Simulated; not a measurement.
# Run report: CH₆FNOSn, molecular dynamics (part 1 of 2)

System: CH₆FNOSn.
Method: RKS r2SCAN/def2-SVP.

The geometry comes from this level: PBE0-D4/def2-TZVP. Figures and captions count atoms from 1; the log counts them from 0 in places.

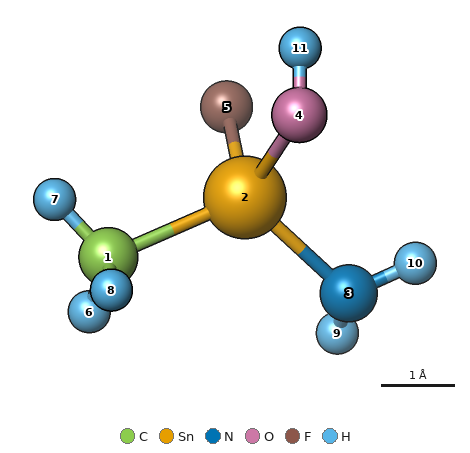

Fig. 1: The starting structure (ball-and-stick view, seen at a tilt; atoms are numbered from 1 in the order of the input). Sticks mark near contacts.

Results in brief:

| quantity | value |
| --- | --- |
| outcome | finished |
| mean temperature over the second half | 492 K |
| trajectory | 20 steps, 10 fs |
| ensemble | nvt_nose_hoover |
| temperature in the input | 700 K |
| time step | 0.5 fs |
| potential energy (last step) | −13213.9648 eV |
| SCF solution under orbital rotations (last step) | stable |
| largest force (length of the vector) (last step) | 2.980 eV/Å |
| dipole moment (last step) | 2.55 D |
| hardware | 4 threads of Intel Xeon, 15 GiB of memory available, shared host |
| wall time | 27 s (CPU time 98 s) |
| peak memory | 0.48 GiB |

Remarks:

So short a trajectory is not equilibrated.

Input file:
```yaml
crystal:
  periodic: [false, false, false]
  atoms:
    - {symbol: C, position_ang: [-1.301750, 1.145849, -0.475551]}
    - {symbol: Sn, position_ang: [0.205528, -0.112780, 0.301881]}
    - {symbol: N, position_ang: [1.341492, -1.035374, -1.061773]}
    - {symbol: O, position_ang: [-0.444108, -1.530845, 1.475104]}
    - {symbol: F, position_ang: [1.283730, 0.949907, 1.509037]}
    - {symbol: H, position_ang: [-0.883461, 1.787561, -1.250196]}
    - {symbol: H, position_ang: [-1.698712, 1.758354, 0.332561]}
    - {symbol: H, position_ang: [-2.095807, 0.531648, -0.898729]}
    - {symbol: H, position_ang: [1.906288, -0.424065, -1.636181]}
    - {symbol: H, position_ang: [1.940153, -1.747655, -0.664325]}
    - {symbol: H, position_ang: [-0.187955, -1.379699, 2.388771]}
basis:
  gaussian: {orbitals: def2-SVP}
hamiltonian: {xc: {name: r2SCAN}}
md: {timestep: 0.5 fs, n_steps: 20, ensemble: nvt_nose_hoover, temperature: 700, initial_velocities: maxwell_boltzmann, seed: 799}
```

Launched with:
```bash
dft run in.yaml --threads 4 --pin off --events-out ev --progress --plain --max-ram 10444MiB
```

The program's output:
```
Functional definition: r2SCAN
  name "r2SCAN"
  cite "Furness, Kaplan, Ning, Perdew & Sun, J. Phys. Chem. Lett. 11, 8208 (2020) doi:10.1021/acs.jpclett.0c02405"
  cite "Furness, Kaplan, Ning, Perdew & Sun, J. Phys. Chem. Lett. 11, 9248 (2020) doi:10.1021/acs.jpclett.0c03077"
  parent r2scan
  parameter k0 = 0.174
  parameter k1 = 0.065
  parameter a1 = 4.9479
  exchange = r2scan_x(k0 = k0, k1 = k1, a1 = a1)
  correlation = r2scan_c
1260 factors; their error is unknown
mean field evaluation 1: about -13197.0170 eV, gradient 9.3e1 eV
mean field evaluation 2: about -13160.1862 eV, gradient 1.5e2 eV
mean field evaluation 4: about -13213.9078 eV, gradient 1.2e1 eV
mean field evaluation 8: about -13214.1828 eV, gradient 2.5e-1 eV
mean field evaluation 16: about -13214.1417 eV, gradient 1.3e-4 eV
mean field -13214.14165900 eV, -485.6107491012 hartree, gradient 4.5e-5 eV, S^2 0.000000; 0 other end points of the search recorded, 0 dependent functions left out
the calculation of the forces begins
reference -13214.14167145 eV, -485.6107495588 hartree; 29, 29 occupied and 83, 83 virtual orbitals, 1260 factors
md step     0: t =     0.00 fs  T =   700.0 K  F+E_penalty+E_count = -13214.14165900 eV  E_kin = 0.814338 eV  conserved = -13213.32732100 eV  (28 SCF iters)
these checks for a lower state are left out or cut short: starts, cluster_reference, orbital_swaps, neighbouring_geometries, increment
1260 factors; their error is unknown
mean field -13214.10366088 eV, -485.6093526962 hartree, gradient 2.1e-5 eV, S^2 0.000000; 0 other end points of the search recorded, 0 dependent functions left out
[... from here on the field's lines of each further geometry are left out, up to the last ...]
md step     1: t =     0.50 fs  T =   667.9 K  F+E_penalty+E_count = -13214.10366088 eV  E_kin = 0.777033 eV  conserved = -13213.32662777 eV  (31 SCF iters)
md step     2: t =     1.00 fs  T =   593.4 K  F+E_penalty+E_count = -13214.01436879 eV  E_kin = 0.690293 eV  conserved = -13213.32407831 eV  (31 SCF iters)
md step     3: t =     1.50 fs  T =   510.0 K  F+E_penalty+E_count = -13213.91427207 eV  E_kin = 0.593250 eV  conserved = -13213.32103094 eV  (30 SCF iters)
md step     4: t =     2.00 fs  T =   456.3 K  F+E_penalty+E_count = -13213.85029883 eV  E_kin = 0.530860 eV  conserved = -13213.31946092 eV  (30 SCF iters)
md step     5: t =     2.50 fs  T =   452.6 K  F+E_penalty+E_count = -13213.84675733 eV  E_kin = 0.526561 eV  conserved = -13213.32024044 eV  (32 SCF iters)
md step     6: t =     3.00 fs  T =   490.1 K  F+E_penalty+E_count = -13213.89246953 eV  E_kin = 0.570123 eV  conserved = -13213.32242255 eV  (31 SCF iters)
md step     7: t =     3.50 fs  T =   541.3 K  F+E_penalty+E_count = -13213.95403944 eV  E_kin = 0.629740 eV  conserved = -13213.32441898 eV  (31 SCF iters)
md step     8: t =     4.00 fs  T =   579.5 K  F+E_penalty+E_count = -13213.99928593 eV  E_kin = 0.674101 eV  conserved = -13213.32535964 eV  (31 SCF iters)
md step     9: t =     4.50 fs  T =   589.9 K  F+E_penalty+E_count = -13214.01126243 eV  E_kin = 0.686217 eV  conserved = -13213.32528439 eV  (31 SCF iters)
md step    10: t =     5.00 fs  T =   571.3 K  F+E_penalty+E_count = -13213.98890540 eV  E_kin = 0.664609 eV  conserved = -13213.32460348 eV  (31 SCF iters)
md step    11: t =     5.50 fs  T =   531.4 K  F+E_penalty+E_count = -13213.94144035 eV  E_kin = 0.618172 eV  conserved = -13213.32364679 eV  (32 SCF iters)
md step    12: t =     6.00 fs  T =   482.3 K  F+E_penalty+E_count = -13213.88325709 eV  E_kin = 0.561134 eV  conserved = -13213.32257426 eV  (32 SCF iters)
md step    13: t =     6.50 fs  T =   438.3 K  F+E_penalty+E_count = -13213.83094063 eV  E_kin = 0.509936 eV  conserved = -13213.32153033 eV  (31 SCF iters)
md step    14: t =     7.00 fs  T =   412.9 K  F+E_penalty+E_count = -13213.80050304 eV  E_kin = 0.480298 eV  conserved = -13213.32080851 eV  (31 SCF iters)
md step    15: t =     7.50 fs  T =   414.8 K  F+E_penalty+E_count = -13213.80266104 eV  E_kin = 0.482543 eV  conserved = -13213.32080666 eV  (31 SCF iters)
md step    16: t =     8.00 fs  T =   443.6 K  F+E_penalty+E_count = -13213.83703803 eV  E_kin = 0.516108 eV  conserved = -13213.32171774 eV  (31 SCF iters)
md step    17: t =     8.50 fs  T =   487.8 K  F+E_penalty+E_count = -13213.88974990 eV  E_kin = 0.567438 eV  conserved = -13213.32321693 eV  (31 SCF iters)
md step    18: t =     9.00 fs  T =   528.8 K  F+E_penalty+E_count = -13213.93866287 eV  E_kin = 0.615194 eV  conserved = -13213.32451062 eV  (29 SCF iters)
md step    19: t =     9.50 fs  T =   551.5 K  F+E_penalty+E_count = -13213.96522843 eV  E_kin = 0.641547 eV  conserved = -13213.32487612 eV  (30 SCF iters)
the calculation of the forces begins
reference -13213.96481471 eV, -485.6042501937 hartree; 29, 29 occupied and 83, 83 virtual orbitals, 1260 factors
1260 factors; their error is unknown
mean field evaluation 192: about -13213.9648 eV, gradient 4.2e-3 eV
mean field -13213.96480249 eV, -485.6042497445 hartree, gradient 1.9e-5 eV, S^2 0.000000; 1 other end points of the search recorded, 0 dependent functions left out
the calculation of the forces begins
reference -13213.96481471 eV, -485.6042501937 hartree; 29, 29 occupied and 83, 83 virtual orbitals, 1260 factors
md step    20: t =    10.00 fs  T =   551.7 K  F+E_penalty+E_count = -13213.96480249 eV  E_kin = 0.641815 eV  conserved = -13213.32434566 eV  (30 SCF iters)
```

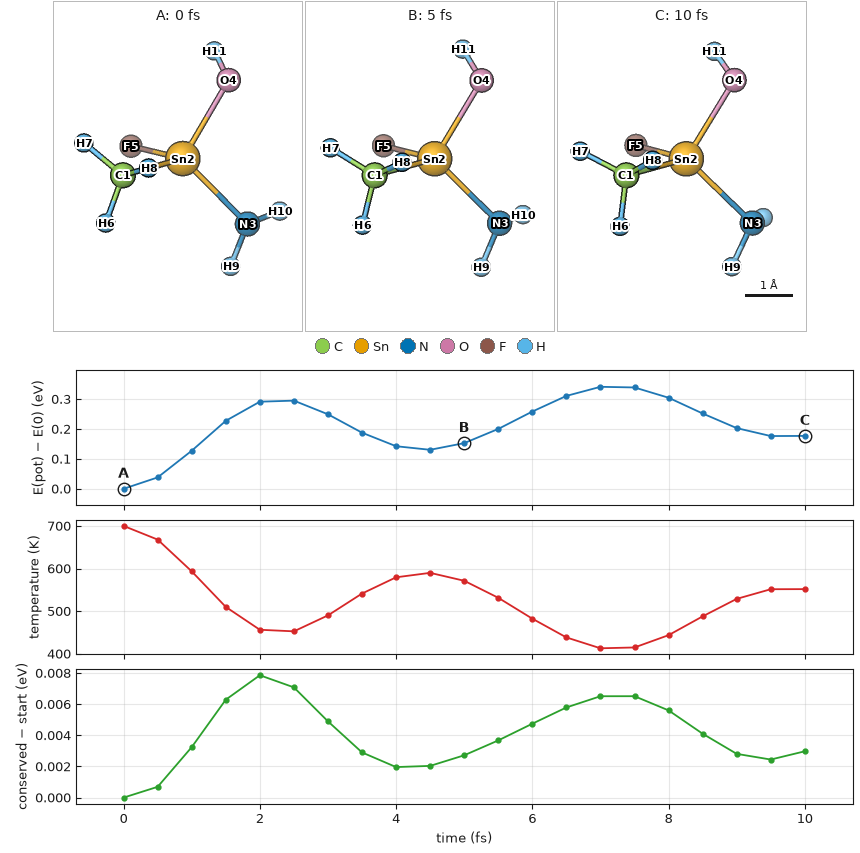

Fig. 2: Frames of the molecular dynamics (ball-and-stick, seen at a tilt) above the curves, on which the letters mark them. The trajectory kept here has 21 frames over 10 fs. The temperature starts at 700 K, ranges from 413 to 700 K and averages 492 K over the second half. The potential energy ends 0.177 eV above its first value. The conserved quantity stays within 0.0079 eV. After an unweighted best fit of the last frame on the first, the root-mean-square displacement is 0.22 Å, and H10 has moved furthest (0.47 Å).

```
Total energy: -13213.96481471 eV, -485.6042501937 hartree
Atom 0 at    -1.373823     1.153936    -0.512615 Å, force     0.900738     0.338048     0.517467 eV/Å
Atom 1 at     0.205532    -0.105246     0.299528 Å, force    -0.812355     0.591341     0.708077 eV/Å
Atom 2 at     1.343588    -1.070847    -1.038806 Å, force     0.476040     0.456314    -0.710315 eV/Å
Atom 3 at    -0.446770    -1.565315     1.469928 Å, force    -0.326296    -0.690364    -2.650332 eV/Å
Atom 4 at     1.340503     0.924465     1.544912 Å, force    -0.209484    -0.178495    -0.244673 eV/Å
Atom 5 at    -0.857164     1.587979    -1.388376 Å, force    -0.549308     0.029210    -0.038741 eV/Å
Atom 6 at    -1.683789     1.966115     0.194034 Å, force     0.232691    -0.636681    -0.401540 eV/Å
Atom 7 at    -2.199093     0.485979    -0.771900 Å, force    -0.164851     0.061191    -0.188473 eV/Å
Atom 8 at     1.636228    -0.394380    -1.764564 Å, force    -0.094170    -0.387641     0.166799 eV/Å
Atom 9 at     2.203484    -1.284992    -0.532669 Å, force     0.223086    -0.284716    -0.036567 eV/Å
Atom 10 at    -0.317781    -1.298599     2.340996 Å, force     0.323908     0.701794     2.878298 eV/Å
Dipole moment:    -0.089252     0.367666    -0.371559 e Å
```

Trajectory as extended XYZ (Å, eV, eV/Å), 21 frames, from step=0 to step=20:
```
11
Properties=species:S:1:pos:R:3:forces:R:3 step=0 time_fs=0.0 energy=-13214.14166 temperature=700.0
C    -1.3017    1.1458   -0.4756    0.0409  -0.0492  -0.0021
Sn    0.2055   -0.1128    0.3019   -0.1253   0.2482  -0.2876
N     1.3415   -1.0354   -1.0618   -0.1684  -0.1620  -0.2550
O    -0.4441   -1.5308    1.4751   -0.3227  -0.5701   0.0544
F     1.2837    0.9499    1.5090    0.3051   0.2926   0.3521
H    -0.8835    1.7876   -1.2502    0.1155   0.1927  -0.2369
H    -1.6987    1.7584    0.3326   -0.1169   0.1869   0.2405
H    -2.0958    0.5316   -0.8987   -0.2414  -0.1759  -0.1246
H     1.9063   -0.4241   -1.6362    0.2042   0.2013  -0.2052
H     1.9402   -1.7477   -0.6643    0.2074  -0.2441   0.1399
H    -0.1880   -1.3797    2.3888    0.1017   0.0796   0.3244
11
Properties=species:S:1:pos:R:3:forces:R:3 step=1 time_fs=0.5 energy=-13214.10366 temperature=667.9
C    -1.3064    1.1478   -0.4767    0.2524  -0.8159  -0.4635
Sn    0.2056   -0.1125    0.3017   -0.1975   0.3044  -0.2110
N     1.3390   -1.0366   -1.0596    0.5901  -0.1601  -0.5039
O    -0.4437   -1.5319    1.4753   -0.5951  -0.7171  -1.0640
F     1.2864    0.9485    1.5106    0.2839   0.2729   0.3315
H    -0.8767    1.7755   -1.2463    0.1634   0.3100  -0.4852
H    -1.6896    1.7590    0.3068   -0.4413   0.6867   0.9399
H    -2.1036    0.5229   -0.8880   -0.1241  -0.0601  -0.1215
H     1.9038   -0.4141   -1.6501   -0.1882  -0.1952   0.1878
H     1.9687   -1.7339   -0.6514   -0.1334   0.1248  -0.0562
H    -0.1987   -1.3773    2.3703    0.3899   0.2495   1.4461
11
Properties=species:S:1:pos:R:3:forces:R:3 step=2 time_fs=1.0 energy=-13214.01437 temperature=593.4
C    -1.3110    1.1496   -0.4780    0.4539  -1.5641  -0.9403
Sn    0.2057   -0.1122    0.3016   -0.2650   0.3622  -0.1303
N     1.3367   -1.0379   -1.0576    1.2917  -0.1768  -0.7051
O    -0.4435   -1.5331    1.4754   -0.8301  -0.8683  -2.0875
F     1.2891    0.9471    1.5123    0.2618   0.2522   0.3095
H    -0.8695    1.7642   -1.2435    0.1964   0.3936  -0.6966
H    -1.6816    1.7612    0.2833   -0.7516   1.1927   1.6110
H    -2.1118    0.5139   -0.8776    0.0016   0.0661  -0.1137
H     1.9009   -0.4046   -1.6636   -0.5149  -0.5363   0.5328
H     1.9969   -1.7198   -0.6386   -0.4831   0.4566  -0.2515
H    -0.2085   -1.3742    2.3552    0.6392   0.4221   2.4717
11
Properties=species:S:1:pos:R:3:forces:R:3 step=3 time_fs=1.5 energy=-13213.91427 temperature=510.0
C    -1.3156    1.1511   -0.4795    0.6152  -2.1789  -1.3310
Sn    0.2058   -0.1119    0.3014   -0.3259   0.4204  -0.0475
N     1.3346   -1.0392   -1.0557    1.8850  -0.2004  -0.8530
O    -0.4433   -1.5344    1.4752   -0.9634  -0.9774  -2.7525
F     1.2918    0.9457    1.5139    0.2392   0.2309   0.2860
H    -0.8619    1.7538   -1.2424    0.2027   0.4330  -0.8509
H    -1.6754    1.7663    0.2636   -0.9922   1.6127   2.1381
H    -2.1199    0.5052   -0.8675    0.1215   0.1914  -0.1069
H     1.8967   -0.3963   -1.6758   -0.7600  -0.7991   0.8043
H     2.0240   -1.7047   -0.6264   -0.8063   0.7184  -0.4242
H    -0.2168   -1.3702    2.3461    0.7841   0.5491   3.1375
11
Properties=species:S:1:pos:R:3:forces:R:3 step=4 time_fs=2.0 energy=-13213.85030 temperature=456.3
C    -1.3200    1.1521   -0.4813    0.7034  -2.5420  -1.5315
Sn    0.2059   -0.1117    0.3012   -0.3791   0.4771   0.0350
N     1.3328   -1.0405   -1.0539    2.3423  -0.2230  -0.9478
O    -0.4433   -1.5359    1.4745   -0.9507  -0.9977  -2.8476
F     1.2946    0.9444    1.5156    0.2162   0.2093   0.2611
H    -0.8537    1.7445   -1.2433    0.1724   0.4234  -0.9338
H    -1.6716    1.7753    0.2491   -1.1097   1.8447   2.4077
H    -2.1277    0.4969   -0.8576    0.2240   0.3055  -0.1056
H     1.8907   -0.3900   -1.6861   -0.9212  -0.9754   0.9906
H     2.0491   -1.6878   -0.6152   -1.0776   0.8956  -0.5606
H    -0.2232   -1.3649    2.3445    0.7799   0.5826   3.2325
11
Properties=species:S:1:pos:R:3:forces:R:3 step=5 time_fs=2.5 energy=-13213.84676 temperature=452.6
C    -1.3243    1.1527   -0.4833    0.7031  -2.5758  -1.4813
Sn    0.2059   -0.1113    0.3011   -0.4241   0.5304   0.1151
N     1.3314   -1.0418   -1.0523    2.6512  -0.2416  -0.9913
O    -0.4435   -1.5375    1.4735   -0.7968  -0.9092  -2.3415
F     1.2974    0.9430    1.5174    0.1928   0.1874   0.2349
H    -0.8452    1.7361   -1.2465    0.1011   0.3664  -0.9399
H    -1.6704    1.7887    0.2403   -1.0757   1.8183   2.3573
H    -2.1350    0.4893   -0.8480    0.3003   0.3999  -0.1126
H     1.8825   -0.3861   -1.6940   -1.0023  -1.0646   1.0877
H     2.0717   -1.6688   -0.6053   -1.2809   0.9858  -0.6535
H    -0.2277   -1.3581    2.3506    0.6313   0.5028   2.7251
```
